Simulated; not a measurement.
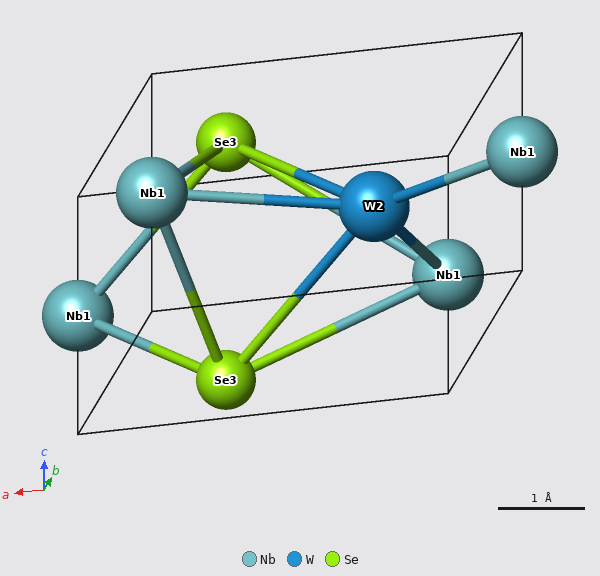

Figure 1. The structure as given in the input (ball-and-stick view of the cell of the calculation, seen at an oblique angle; atoms are numbered from 1 in the order of the input).

**Two runs on NbWSe**

System: NbWSe (3 atoms in the cell).
Method of the first run: DFT PBE, scalar-relativistic, plane waves, PAW, no spin polarisation.

The structure was made by a generator, so it may or may not be a known phase. Text and figures count atoms from 1; the logs count them from 0 in places.

**Input, the first run**
```yaml
crystal:
  lattice:
    - [4.6076354096, 0.0, 0.0]
    - [-2.3038177048, 3.9903293161, 0.0]
    - [0.0, 0.0, 2.9491660089]
  atoms:
    - { symbol: Nb, position: [0.0, 0.0, 0.5] }
    - { symbol: W, position: [0.3333333333, 0.6666666667, 0.5] }
    - { symbol: Se, position: [0.6666666667, 0.3333333333, 0.0] }
basis:
  ecutwfc: 420
kpoints:
  mp_grid: { grid: [12, 12, 16] }
hamiltonian:
  xc: pbe
scf:
  occupations: { method: gaussian, width: 0.1 }
output:
  forces: true
  stress: true
  eigenvalues: true
relax:
  adjacent_minimum: "off"
  f_tol: 0.01
  max_steps: 80
  cell: { stress_tol: 0.05 }
```

Launched with:
```bash
dft run input.yaml --threads 1 --pin off --max-ram 2560MiB --backend cpu --events-out ev --progress --plain --runs-dir out
```

Hardware: 1 thread of Intel Xeon (Granite Rapids), 128 GiB of memory available, shared host.

**Output, shortened to warnings, some set-up lines, iterations and results (the first run)**
```
Basis set: ecut = 420 eV, 1047 PW (Γ), exchange–correlation on 64×64×40 points (8 copies of the dense FFT grid, shifted against one another)
Symmetry: 12 space group operations
k-points: 171 of 2304 (time reversal used)
Initial density: superposition of atomic densities (neutral atoms: chi_scale 0, normalization atom), corrected by the library's trained network
[...]
SCF iter   1: F=—  HF=-20403.733902 eV  |F-HF|=—  |Δ(HF+E_count)|=         —  Δρ=1.06e-2  dr2=1.03e-1  ethr=1.77e-3  ⟨swp⟩=5.1  Hψ=18140  notcnv=0
SCF iter   2: F=—  HF=-20403.724660 eV  |F-HF|=—  |Δ(HF+E_count)|=   9.24e-3  Δρ=7.00e-3  dr2=5.42e-2  ethr=2.39e-4  ⟨swp⟩=1.0  Hψ=5814  notcnv=0
SCF iter   3: F=—  HF=-20403.714778 eV  |F-HF|=—  |Δ(HF+E_count)|=   9.88e-3  Δρ=1.05e-3  dr2=3.21e-4  ethr=1.26e-4  ⟨swp⟩=2.0  Hψ=5833  notcnv=0
SCF iter   4: F=—  HF=-20403.714315 eV  |F-HF|=—  |Δ(HF+E_count)|=   4.63e-4  Δρ=4.12e-4  dr2=3.06e-5  ethr=7.46e-7  ⟨swp⟩=2.0  Hψ=7972  notcnv=0  defer=10
SCF iter   5: F=—  HF=-20403.714304 eV  |F-HF|=—  |Δ(HF+E_count)|=   1.09e-5  Δρ=8.37e-5  dr2=1.65e-6  ethr=7.12e-8  ⟨swp⟩=2.0  Hψ=7451  notcnv=0  defer=12
[... 41 lines ...]
SCF iter   6: F=-20403.717414 eV  HF=-20403.717414 eV  |F-HF|=0.00e0  |Δ(HF+E_count)|=  3.64e-12  Δρ=1.22e-8  dr2=4.88e-14  ethr=1.00e-12  ⟨swp⟩=1.0  Hψ=4446  notcnv=0
SCF iter   7: F=-20403.717414 eV  HF=-20403.717414 eV  |F-HF|=3.64e-12  |Δ(HF+E_count)|=  7.28e-12  Δρ=2.41e-9  dr2=1.15e-15  ethr=1.00e-12  ⟨swp⟩=1.0  Hψ=4446  notcnv=0
SCF iter   8: F=-20403.717414 eV  HF=-20403.717414 eV  |F-HF|=3.64e-12  |Δ(HF+E_count)|=  3.64e-12  Δρ=7.04e-10  dr2=1.39e-16  ethr=1.00e-12  ⟨swp⟩=2.5  Hψ=13196  notcnv=0
SCF 6 converged in 8 iterations: F = -20403.717414 eV  dr2 = 1.39e-16
relax step   6: F+E_penalty+E_count = -20403.71741417 eV  Δ(F+E_penalty+E_count) = -4.201e-5 eV  max|allowed force component| = 6.630e-17 eV/Å  Δτ_max = 0.0000 Å  P = -0.001 …
basis re-selected at this cell: Δ(F+E_penalty+E_count) = -4.201e-5 eV, ΔP = -0.000 GPa vs the last step (what re-selecting the basis moved, of the pressure what is left beyond the Pulay correction that the steps carried, after the strain that the cell walked since its last selection, with what the …
SCF converged after 8 iterations
Free energy (F): -20403.717414 eV
Harris-Foulkes:  -20403.717414 eV  (|F-HF|=3.64e-12)
Internal energy: -20403.704384 eV  (E = F + TS)
E sigma→0 (E₀):  -20403.710899 eV
Entropy (-TS):   -0.013030 eV (-4.343 meV/atom)
Fermi energy:    17.303175 eV
--- Per-component energies (eV) ---
  E_band       = -491.267305
  E_kinetic    = 961.685816
  E_local      = -3410.046397  (includes V_loc(G=0)·N_el)
  E_nonlocal   = -468.637845
  E_hartree    = 1495.460451
  E_xc         = -545.068901
  E_vxc        = -547.990230  (∫ρ·V_xc dr)
  E_paw        = -13549.445917  (= ΣΔE_a)
  E_vpaw       = -17.198918  (= ΣTr[D̂ρ^β])
  E_aug_tail   = -0.000633  (compensation charges beyond the density's cutoff)
  E_ewald      = -4887.650958
  E_smearing   = -0.013030  (= −TS)
  E_closure    = -0.000000  (closes the sum)
  Σ components = -20403.717414   (vs F -20403.717414, Δ=0.00e0)
--- Forces (eV/Å), atoms counted from 1 ---
  atom   1  Nb     0.00000000    -0.00000000     0.00000000
  atom   2  W     -0.00000000     0.00000000     0.00000000
  atom   3  Se    -0.00000000     0.00000000     0.00000000
  max |Σ_I F_I| component: 7.86e-17 eV/Å
--- Stress (GPa, compression-positive) ---
       -0.000446       0.000000      -0.000000
       -0.000000      -0.000446      -0.000000
       -0.000000      -0.000000      -0.001424
  P = ⅓ Tr σ = -0.0008 GPa (-0.008 kbar)
--- Relaxed structure (5 steps of the walk, 4 accepted, 1 SCFs on fresh bases) ---
  F+E_penalty+E_count = -20403.71741417 eV   max|allowed force component| = 6.630e-17 eV/Å   (the final SCF, on the basis selected at the relaxed cell)
  cell:  # Å, volume = 54.4184 Å³
    - [4.596101952443199, 0.0, 0.0]
    - [-2.2980509762215995, 3.9803410491990685, 0.0]
    - [0.0, 0.0, 2.97465057615193]
  atoms:
    - { symbol: Nb, position: [2.1143429926415577e-35, 1.7697143694221003e-34, 0.5] }
    - { symbol: W, position: [0.33333333333333337, 0.6666666666666667, 0.5] }
    - { symbol: Se, position: [0.6666666666666667, 0.33333333333333337, 0.0] }
```

The second run used a changed input.

**The two runs side by side**

```csv
quantity,the first run,the second run
outcome,converged,converged
free energy per atom (eV),−6801.2391,−6800.4641
"energy per atom, smearing taken to zero (eV)",−6801.2370,−6800.4620
gap on the mesh (eV),0.00,0.00
pressure (GPa),0.00,−0.01
volume per atom (Å³),18.14,18.24
largest force (eV/Å),0.000,0.000
SCF iterations,39,38
irreducible k-points,171,171
wall time (shared host),76 s,92 s
```

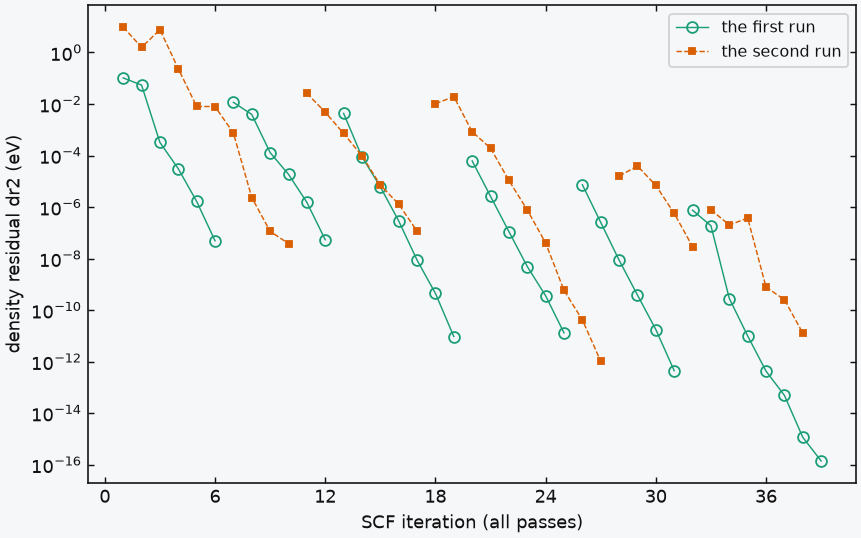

Figure 2. Convergence of the two runs: density residual dr2 against the SCF iteration. A break in a curve parts two SCF passes. The first run takes 39 iterations in all, and the second run takes 38.

Which change of the input explains these differences?

The change (lines with − go, lines with + come):
```diff
+  hubbard: { sites: [{ species: Nb, l: d, u_eff: 2.0 }], double_counting: fll }
```

The total energies belong to different models, so their difference says nothing on which is more stable or more accurate. The volume per atom goes from 18.14 to 18.24 Å³. The SCF takes 38 iterations over all geometry steps against 39. The two runs start from different initial densities, which also moves the count.

**Output, shortened to warnings, some set-up lines, iterations and results (the second run)**
```
Basis set: ecut = 420 eV, 1047 PW (Γ), exchange–correlation on 64×64×40 points (8 copies of the dense FFT grid, shifted against one another)
Symmetry: 12 space group operations
k-points: 171 of 2304 (time reversal used)
Initial density: superposition of atomic densities (chi_scale 0.1, normalization cell, long waves kept (reshape's long-wave potential 0.00 eV rms))
[...]
SCF iter   1: F=—  HF=-20403.131035 eV  |F-HF|=—  |Δ(HF+E_count)|=         —  Δρ=8.79e-2  dr2=9.67e0  ethr=3.10e-3  ⟨swp⟩=5.2  Hψ=16109  notcnv=0
SCF iter   2: F=—  HF=-20401.734518 eV  |F-HF|=—  |Δ(HF+E_count)|=    1.40e0  Δρ=4.11e-2  dr2=1.59e0  ethr=3.10e-3  ⟨swp⟩=2.1  Hψ=8019  notcnv=0  defer=30
SCF iter   3: F=—  HF=-20402.372627 eV  |F-HF|=—  |Δ(HF+E_count)|=   6.38e-1  Δρ=7.16e-2  dr2=7.65e0  ethr=3.10e-3  ⟨swp⟩=3.2  Hψ=9135  notcnv=0  defer=30  recentre
SCF iter   4: F=—  HF=-20401.404487 eV  |F-HF|=—  |Δ(HF+E_count)|=   9.68e-1  Δρ=1.63e-2  dr2=2.34e-1  ethr=3.10e-3  ⟨swp⟩=2.8  Hψ=7780  notcnv=0  defer=34
SCF iter   5: F=—  HF=-20401.385797 eV  |F-HF|=—  |Δ(HF+E_count)|=   1.87e-2  Δρ=4.65e-3  dr2=8.01e-3  ethr=5.44e-4  ⟨swp⟩=2.1  Hψ=6249  notcnv=0  defer=36
[... 38 lines ...]
SCF iter   4: F=—  HF=-20401.392321 eV  |F-HF|=—  |Δ(HF+E_count)|=   4.11e-8  Δρ=1.15e-6  dr2=7.77e-10  ethr=4.66e-10  ⟨swp⟩=2.0  Hψ=5360  notcnv=0
SCF iter   5: F=—  HF=-20401.392321 eV  |F-HF|=—  |Δ(HF+E_count)|=  1.78e-10  Δρ=5.35e-7  dr2=2.53e-10  ethr=1.81e-12  ⟨swp⟩=2.1  Hψ=7374  notcnv=0
SCF iter   6: F=-20401.392321 eV  HF=-20401.392321 eV  |F-HF|=4.37e-11  |Δ(HF+E_count)|=  5.82e-11  Δρ=2.86e-7  dr2=1.28e-11  ethr=1.00e-12  ⟨swp⟩=4.6  Hψ=20159  notcnv=0
SCF 5 converged in 6 iterations: F = -20401.392321 eV  dr2 = 1.28e-11
relax step   5: F+E_penalty+E_count = -20401.39232138 eV  Δ(F+E_penalty+E_count) = -9.402e-5 eV  max|allowed force component| = 1.288e-16 eV/Å  Δτ_max = 0.0000 Å  P = -0.011 …
basis re-selected at this cell: Δ(F+E_penalty+E_count) = -9.402e-5 eV, ΔP = -0.000 GPa vs the last step (what re-selecting the basis moved, of the pressure what is left beyond the Pulay correction that the steps carried, after the strain that the cell walked since its last selection, with what the …
SCF converged after 6 iterations
Free energy (F): -20401.392321 eV
Harris-Foulkes:  -20401.392321 eV  (|F-HF|=4.37e-11)
Internal energy: -20401.379839 eV  (E = F + TS)
E sigma→0 (E₀):  -20401.386080 eV
Entropy (-TS):   -0.012482 eV (-4.161 meV/atom)
Fermi energy:    17.211789 eV
--- Per-component energies (eV) ---
  E_band       = -494.984600
  E_kinetic    = 961.404953
  E_local      = -3422.520957  (includes V_loc(G=0)·N_el)
  E_nonlocal   = -468.889824
  E_hartree    = 1499.816188
  E_xc         = -544.974551
  E_vxc        = -547.848760  (∫ρ·V_xc dr)
  E_hubbard    = 2.287028  (on-site DFT+U / exact-exchange correction)
  E_vhub       = 0.245875  (the Hubbard potential's part of the band-sum identity)
  E_paw        = -13549.327841  (= ΣΔE_a)
  E_vpaw       = -17.007690  (= ΣTr[D̂ρ^β])
  E_aug_tail   = -0.000631  (compensation charges beyond the density's cutoff)
  E_ewald      = -4879.174204
  E_smearing   = -0.012482  (= −TS)
  E_closure    = 0.000000  (closes the sum)
  Σ components = -20401.392321   (vs F -20401.392321, Δ=0.00e0)
--- Forces (eV/Å), atoms counted from 1 ---
  atom   1  Nb     0.00000000     0.00000000     0.00000000
  atom   2  W      0.00000000    -0.00000000     0.00000000
  atom   3  Se     0.00000000    -0.00000000     0.00000000
  max |Σ_I F_I| component: 5.78e-17 eV/Å
--- Stress (GPa, compression-positive) ---
       -0.013003       0.000000       0.000000
        0.000000      -0.013003       0.000000
        0.000000       0.000000      -0.007793
  P = ⅓ Tr σ = -0.0113 GPa (-0.113 kbar)
Occupation matrices written to [file]
--- Relaxed structure (4 steps of the walk, 3 accepted, 1 SCFs on fresh bases) ---
  F+E_penalty+E_count = -20401.39232138 eV   max|allowed force component| = 1.288e-16 eV/Å   (the final SCF, on the basis selected at the relaxed cell)
  cell:  # Å, volume = 54.7084 Å³
    - [4.60713554345905, 2.500836472253114e-33, 0.0]
    - [-2.303567771729525, 3.989896419313763, 0.0]
    - [0.0, 0.0, 2.9761938820284684]
  atoms:
[...]
```

For both runs: Spin–orbit coupling is left out, which matters for W.
